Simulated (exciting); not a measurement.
The Ag L₃ edge of atom 1 in Ag2S, space group Cm, with 2 S at 2.41 Å (linear, site symmetry m), was computed at 2 levels: exchange and screened direct term (singlet BSE) and independent particles. Common settings: exciting, all-electron LAPW+lo, LDA, 3×3×2 shifted k points, 41 conduction bands, |G+q| up to 3 bohr⁻¹ (2 in the exchange term), full RPA screening with nempty = 75, Lorentzian half width 1.2 eV.

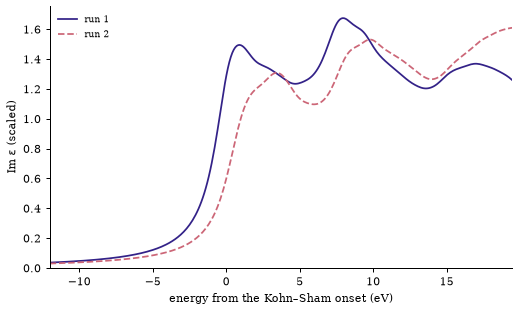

Energy from the Kohn–Sham onset, core level to the lowest empty state found on the meshes used; all runs on one relative scale.

Q: Which run is which, and why?

Run 1: exchange and screened direct term (singlet BSE); highest local maximum in the window at 7.9 eV. Run 2: independent particles; highest local maximum in the window at 9.8 eV. The attractive direct term pulls weight down: the curves pass 0.25 at -2.8 and -1.5 eV in the order of the runs. Fine structure above the first lines is partly noise of the 18-point mesh.

What the underlying runs cost (exciting, LDA, LAPW, Ag2S, 6 atoms), on shared hosts:

| run | k-mesh | empty bands | hardware | wall time |
| --- | --- | --- | --- | --- |
| SCF | 4×4×2 | – | 4 MPI ranks of Intel Xeon at 2.70GHz | 1.7 min |
| core-level BSE, from stored matrix elements | 3×3×2 | 41 | 4 MPI ranks of Intel Xeon at 2.70GHz | 12 min |
| independent-particle core spectrum, from stored matrix elements | 3×3×2 | 41 | 4 threads of Intel Xeon at 2.70GHz | 3 s |

Each time is that of one step. Some steps read the files of earlier runs, which need not all be listed here.

[Hosts, paths, dates, database ids (printed as entryN), source tags and the programs' standing remarks are cut or masked in the printed files.]
